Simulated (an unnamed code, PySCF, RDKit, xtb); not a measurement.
# [CHO2]−: a search for the lowest isomer, part 2 of 2

Only the formula [CHO2]− is given (charge -1). Aim: find the structure of lowest free energy at 298.15 K, then its properties.

xtb, the unnamed code and PySCF; isolated molecules. Earlier steps stand in the parts before.

### Step 13. Frequencies after a tight-binding relaxation (GFN2-xTB)

The input, start.xyz:

```xyz
4
c875a
C     -1.533025     2.180490    -2.253734
O     -0.779672     2.839793    -2.994849
O     -2.348359     1.279189    -2.526426
H     -1.465444     2.444374    -1.148237
```

Command:

```sh
$ xtb start.xyz --gfn 2 --ohess tight --chrg -1
```

Standard output, cut to the lines that bear on the results:

```text
* xtb version 6.7.1
[...]
          :  # basis functions                  13          :
[...]
          :  # electrons                        18          :
[...]
          :  Hamiltonian                  GFN2-xTB          :
[...]
          :  net charge                         -1          :
          :  unpaired electrons                  0          :
[...]
   *** convergence criteria satisfied after 9 iterations ***
[...]
   *** GEOMETRY OPTIMIZATION CONVERGED AFTER 6 ITERATIONS ***
[...]
   *** convergence criteria satisfied after 3 iterations ***
[...]
         ::                     SUMMARY                     ::
         :::::::::::::::::::::::::::::::::::::::::::::::::::::
         :: total energy             -10.998302586128 Eh    ::
         :: gradient norm              0.000174812234 Eh/a0 ::
         :: HOMO-LUMO gap              5.348590086594 eV    ::
         ::.................................................::
         :: SCC energy               -11.068206931241 Eh    ::
         :: -> isotropic ES            0.203895943858 Eh    ::
         :: -> anisotropic ES         -0.001408869724 Eh    ::
         :: -> anisotropic XC         -0.003109144013 Eh    ::
         :: -> dispersion             -0.001531060055 Eh    ::
         :: repulsion energy           0.069904345113 Eh    ::
         :: add. restraining           0.000000000000 Eh    ::
         :: total charge              -1.000000000000 e     ::
         :::::::::::::::::::::::::::::::::::::::::::::::::::::
[...]
         9        2.0000           -0.1559279              -4.2430 (HOMO)
        10                          0.0406292               1.1056 (LUMO)
[...]
     #   Z          covCN         q      C6AA      α(0)
     1   6 C        2.605     0.388    20.458     7.397
     2   8 O        0.856    -0.595    25.998     6.836
     3   8 O        0.856    -0.595    25.998     6.836
     4   1 H        0.894    -0.198    10.673     5.112
[...]
molecular dipole:
                 x           y           z       tot (Debye)
 q only:        2.940      -3.951       4.968
   full:        2.955      -3.896       5.200      18.143
molecular quadrupole (traceless):
[...]
          | TOTAL ENERGY              -10.998302586128 Eh   |
          | TOTAL ENTHALPY            -10.975681487327 Eh   |
          | TOTAL FREE ENERGY         -11.002752578362 Eh   |
          | GRADIENT NORM               0.000174800826 Eh/α |
[...]
```

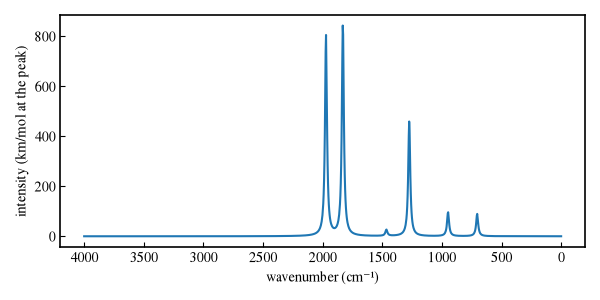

Harmonic infrared spectrum, unscaled, lines broadened by 10 cm⁻¹.

### Step 14. Electronic excitations (TD-PBE0/def2-SVPD)

An in-house driver calls PySCF's response routines at TD-PBE0/def2-SVPD; it has no typed input.

Standard output:

```text
coarse grid: 3880 points
cycle   1  E = -188.6401335919  dE =  4.142e-01  |g| = 9.858e-01  |ddm| = 2.324e+00
cycle   2  E = -188.1529628801  dE =  4.872e-01  |g| = 1.844e+00  |ddm| = 1.193e+01
cycle   3  E = -188.8383049480  dE = -6.853e-01  |g| = 3.932e-02  |ddm| = 1.019e+01
cycle   4  E = -188.8387062355  dE = -4.013e-04  |g| = 1.384e-02  |ddm| = 9.760e-02
cycle   5  E = -188.8387473470  dE = -4.111e-05  |g| = 3.520e-03  |ddm| = 1.901e-02
cycle   6  E = -188.8387495294  dE = -2.182e-06  |g| = 1.275e-03  |ddm| = 7.452e-03
final grid: 39000 points
cycle   7  E = -188.8761609696  dE =  3.657e-06  |g| = 9.766e-03  |ddm| = 5.755e-02
cycle   8  E = -188.8761296840  dE =  3.129e-05  |g| = 1.626e-02  |ddm| = 4.173e-02
cycle   9  E = -188.8761781353  dE = -4.845e-05  |g| = 5.446e-04  |ddm| = 2.407e-02
cycle  10  E = -188.8761781868  dE = -5.158e-08  |g| = 2.412e-04  |ddm| = 1.268e-03
cycle  11  E = -188.8761781976  dE = -1.072e-08  |g| = 6.463e-05  |ddm| = 3.682e-04
cycle  12  E = -188.8761781985  dE = -8.970e-10  |g| = 1.246e-05  |ddm| = 1.392e-04
converged SCF energy = -188.8761781985

Static polarisability (au): isotropic 31.179, principal 21.803 33.667 38.067

Singlet excitations
state   eV       nm        f      main configurations
  1   5.6366    220.0   0.01545   H->L 0.97
  2   5.8409    212.3   0.04549   H-1->L 0.97
  3   6.0639    204.5   0.00150   H->L+2 0.99
  4   6.1348    202.1   0.00000   H-2->L 0.71, H-1->L+2 0.28
  5   6.1994    200.0   0.00000   H-1->L+2 0.71, H-2->L 0.28
  6   6.7817    182.8   0.23439   H->L+1 0.95
  7   6.8567    180.8   0.01285   H-1->L+1 0.89, H->L+3 0.09
  8   7.0739    175.3   0.00007   H->L+3 0.80, H-2->L+2 0.09

Triplet excitations (Tamm-Dancoff, eV): 5.3576 5.5410 5.6363
```

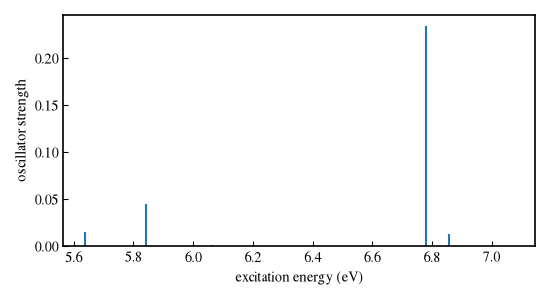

Vertical excitations as sticks.

The roots found:

```csv
excited state,energy (eV),strength
1,5.637,0.0155
2,5.841,0.0455
3,6.064,0.0015
4,6.135,0.0000
5,6.199,0.0000
6,6.782,0.2344
7,6.857,0.0129
8,7.074,0.0001
```

### Step 15. NMR shieldings (GIAO PBE0/pcSseg-1)

An in-house driver calls PySCF's response routines at GIAO PBE0/pcSseg-1; it has no typed input.

Standard output:

```text
coarse grid: 3880 points
cycle   1  E = -188.7376275365  dE =  4.440e-01  |g| = 1.042e+00  |ddm| = 1.777e+00
cycle   2  E = -188.4263161432  dE =  3.113e-01  |g| = 1.674e+00  |ddm| = 2.340e+00
cycle   3  E = -188.9361720085  dE = -5.099e-01  |g| = 8.048e-02  |ddm| = 1.637e+00
cycle   4  E = -188.9373840025  dE = -1.212e-03  |g| = 3.821e-02  |ddm| = 8.600e-02
cycle   5  E = -188.9377043139  dE = -3.203e-04  |g| = 4.724e-03  |ddm| = 3.170e-02
cycle   6  E = -188.9377091792  dE = -4.865e-06  |g| = 6.910e-04  |ddm| = 5.237e-03
final grid: 39000 points
cycle   7  E = -188.9758903085  dE =  4.069e-06  |g| = 1.032e-02  |ddm| = 9.251e-03
cycle   8  E = -188.9758634999  dE =  2.681e-05  |g| = 1.615e-02  |ddm| = 1.385e-02
cycle   9  E = -188.9759076468  dE = -4.415e-05  |g| = 3.447e-04  |ddm| = 8.835e-03
cycle  10  E = -188.9759076623  dE = -1.549e-08  |g| = 2.154e-04  |ddm| = 3.100e-04
cycle  11  E = -188.9759076704  dE = -8.080e-09  |g| = 5.096e-05  |ddm| = 1.613e-04
cycle  12  E = -188.9759076709  dE = -4.834e-10  |g| = 9.784e-06  |ddm| = 4.353e-05
converged SCF energy = -188.9759076709

GIAO shielding tensors (ppm)
atom      isotropic    diamagn.    paramagn.     s11        s22        s33       span
  0 C       20.485     248.385    -227.900    -78.874     57.415     82.914    161.788
  1 O      -40.347     401.799    -442.146   -265.893    -26.429    171.281    437.174
  2 O      -40.348     404.936    -445.285   -265.896    -26.428    171.278    437.174
  3 H       22.280      32.894     -10.614     16.763     22.207     27.870     11.107
```

Isotropic shieldings, averaged over atoms that the bond graph makes equivalent (absolute, not shifts):

```csv
atoms,shielding (ppm)
C1,20.5
"O2, O3",-40.3
H4,22.28
```

### Step 16. One electron fewer at the same geometry (PBE0/def2-TZVPD)

The input, input.yaml:

```yaml
crystal:
  periodic: [false, false, false]
  atoms:
    - symbol: C
      position_ang: [-1.533025, 2.180490, -2.253734]
    - symbol: O
      position_ang: [-0.779672, 2.839793, -2.994849]
    - symbol: O
      position_ang: [-2.348359, 1.279189, -2.526426]
    - symbol: H
      position_ang: [-1.465444, 2.444374, -1.148237]
basis:
  gaussian:
    orbitals: def2-TZVPD
magnetization:
  spin_polarized: true
  initial_magnetization: 1
hamiltonian:
  xc: {name: PBE0}
```

Command:

```sh
$ dft run input.yaml --threads 2 --pin off --max-ram 4350MiB --events-out events.jsonl --progress --plain --runs-dir runs
```

Standard output:

```text
Warning: RAYON_NUM_THREADS=2 ignored (pool sized by the plan → 2); use --threads N
[... 2 set-up lines as earlier in the session ...]
  parameter a = 0.25
  parameter kappa = 0.804
  parameter beta = 0.06672455060314922
  exchange = (1 - a)*pbe_x(kappa = kappa, mu = beta*pi^2/3) + a*exact_x
  correlation = pbe_c(beta = beta)
593 factors; their error is unknown
mean field evaluation 1: about -5138.5343 eV, gradient 3.0e1 eV
mean field evaluation 2: about -5135.0003 eV, gradient 4.4e1 eV
mean field evaluation 4: about -5141.5414 eV, gradient 1.2e0 eV
mean field evaluation 8: about -5141.5615 eV, gradient 2.3e-2 eV
mean field evaluation 16: about -5141.5615 eV, gradient 3.0e-5 eV
mean field evaluation 32: about -5141.5644 eV, gradient 1.4e-5 eV
mean field -5141.56441252 eV, -188.9490070826 hartree, gradient 3.8e-6 eV, S^2 0.757969; 6 other end points of the search recorded, 0 dependent functions left out
reference -5141.56444910 eV, -188.9490084269 hartree; 12, 11 occupied and 114, 115 virtual orbitals, 593 factors
Total energy: -5141.56444910 eV, -188.9490084269 hartree
```

Wall time 23 s (2 threads of Intel Xeon at 2.50GHz (Skylake/Cascade Lake), shared host).

Difference from the parent: 3.64 eV.

### Step 17. The triplet at the same geometry (PBE0/def2-TZVPD)

The input, input.yaml:

```yaml
crystal:
  periodic: [false, false, false]
  atoms:
    - {symbol: C, position_ang: [-1.533025, 2.180490, -2.253734]}
    - {symbol: O, position_ang: [-0.779672, 2.839793, -2.994849]}
    - {symbol: O, position_ang: [-2.348359, 1.279189, -2.526426]}
    - {symbol: H, position_ang: [-1.465444, 2.444374, -1.148237]}
basis:
  gaussian: {orbitals: def2-TZVPD}
total_charge: -1
magnetization: {spin_polarized: true, initial_magnetization: 2}
hamiltonian: {xc: pbe0}
```

Command:

```sh
$ dft run input.yaml --threads 2 --pin off --max-ram 4350MiB --events-out events.jsonl --progress --plain --runs-dir runs
```

Standard output, cut to the lines that bear on the results:

```text
Warning: RAYON_NUM_THREADS=2 ignored (pool sized by the plan → 2); use --threads N
[... 2 set-up lines as earlier in the session ...]
[...]
593 factors; their error is unknown
[...]
a density is far from that of the atoms, so the factors are made again for it
855 factors; integrals over basis functions are off by at most 1.1e-3 eV
mean field -5140.41246743 eV, -188.9066738814 hartree, gradient 1.0e-5 eV, S^2 2.006938; 0 other end points of the search recorded, 0 dependent functions left out
reference -5140.41248924 eV, -188.9066746828 hartree; 13, 11 occupied and 113, 115 virtual orbitals, 855 factors
Total energy: -5140.41248924 eV, -188.9066746828 hartree
```

Wall time 91 s (2 threads of Intel Xeon at 2.50GHz (Skylake/Cascade Lake), shared host).

It lies 4.79 eV above the singlet.

### Step 18. Stability of the closed-shell solution (PBE0/def2-SVP)

The input, job.py:

```python
from pyscf import gto, dft

system = gto.M(
    atom=[
    ('C', (-1.533025, 2.180490, -2.253734)),
    ('O', (-0.779672, 2.839793, -2.994849)),
    ('O', (-2.348359, 1.279189, -2.526426)),
    ('H', (-1.465444, 2.444374, -1.148237)),
],
    charge=-1,
    basis='def2-svp',
    verbose=3,
    max_memory=3100,
)

myscf = dft.RKS(system, xc='pbe0')
myscf = myscf.density_fit(auxbasis='def2-universal-jkfit')
myscf.grids.level = 3
myscf.max_cycle = 100
myscf.kernel()
if not myscf.converged:
    myscf = myscf.newton().run(myscf.mo_coeff, myscf.mo_occ)

energy = myscf.e_tot
print('E = %.10f Eh' % energy)
mo_i, mo_e, stable_i, stable_e = myscf.stability(internal=True, external=True, return_status=True)
print('stable: internal', stable_i, 'external', stable_e)
```

Command:

```sh
$ OMP_NUM_THREADS=2 python job.py
```

Standard output:

```text
converged SCF energy = -188.836553365412
E = -188.8365533654 Eh
<class 'pyscf.df.df_jk.DFRKS'> wavefunction is stable in the internal stability analysis
<class 'pyscf.df.df_jk.DFRKS'> wavefunction is stable in the real -> complex stability analysis
<class 'pyscf.df.df_jk.DFRKS'> wavefunction is stable in the RHF/RKS -> UHF/UKS stability analysis
stable: internal True external True
```

### Step 19. Summary of results

This closing draws on all 2 parts.

| quantity | value |
| --- | --- |
| lowest structure found | O=C[O-], singlet, C2v |
| next finalist | O=[C-]O, singlet, 35.1 kcal/mol higher in G |
| share at equilibrium, among the finalists | 100.0 % |
| funnel | 6 starts, 3 minima at GFN2-xTB, 5 screening runs, 3 relaxed, 3 ranked |
| harmonic wavenumbers, lowest and highest (PBE0-D4/def2-TZVPD) | 753 and 2593 cm⁻¹ |
| rotational constants, same geometry | 3.624, 0.4119, 0.3699 cm⁻¹ |
| HOMO energy (PBE0/def2-TZVPD) | -1.16 eV |
| LUMO energy (PBE0/def2-TZVPD) | 4.68 eV |
| HOMO–LUMO gap (to an unbound level, set by the basis) (PBE0/def2-TZVPD) | 5.83 eV |
| lowest excitation (TD-PBE0/def2-SVPD) | 5.64 eV (f = 0.015) |
| strongest of the states computed, same level | 6.78 eV (f = 0.234) |
| lowest triplet excitation, same level, Tamm-Dancoff | 5.36 eV |
| vertical detachment energy | 3.64 eV |
| vertical triplet less singlet | +4.79 eV |

In words: The lowest structure found is `O=C[O-]`. Among the finalists first place is clear (35.1 kcal/mol); structures outside the list aren't covered. r2SCAN-D4/def2-SVPD, PBE0-D4/def2-TZVPD, HF/def2-TZVPPD and MP2/def2-TZVPPD already put its bonding pattern lowest among the structures in one piece. A large T1 diagnostic among the finalists warns that one reference determinant may not suffice. It concerns: the finalist O=[C-]O (singlet). In an anion, excitations above the detachment energy lie in the continuum and hang on the basis, so they needn't be bound states. Measured bands beside the harmonic value that lies nearest after scaling by 0.96 (printed unscaled): 1314 cm⁻¹ (quoted in “Infrared Multiple Photon Dissociation Spectroscopy of Hydrated Cobalt Anions Doped with Carbon Dioxide CoCO2(H2O)n −, n=1–10, in the C−O Stretch Region”, 2020, pmc:7051846), calculated 1368 cm⁻¹; 1380 cm⁻¹ (molecule solution; “Selective Ethylene Glycol Oxidation to Formate on Nickel Selenide with Simultaneous Evolution of Hydrogen”, 2023, pmc:10214232), calculated 1369 cm⁻¹; 1568 cm⁻¹ (molecule solution; “Selective Ethylene Glycol Oxidation to Formate on Nickel Selenide with Simultaneous Evolution of Hydrogen”, 2023, pmc:10214232), calculated 1699 cm⁻¹. The calculated values lie -0.8 to +8.4 % away; anharmonicity is left out, and bands are matched by nearness alone, so a match can be wrong and a large miss can look smaller than it is. Of 6 measured bands 3 are shown: one to each calculated mode, the highest modes. Lowest found is not proven lowest: the search is finite, and each finalist counts with one conformer.
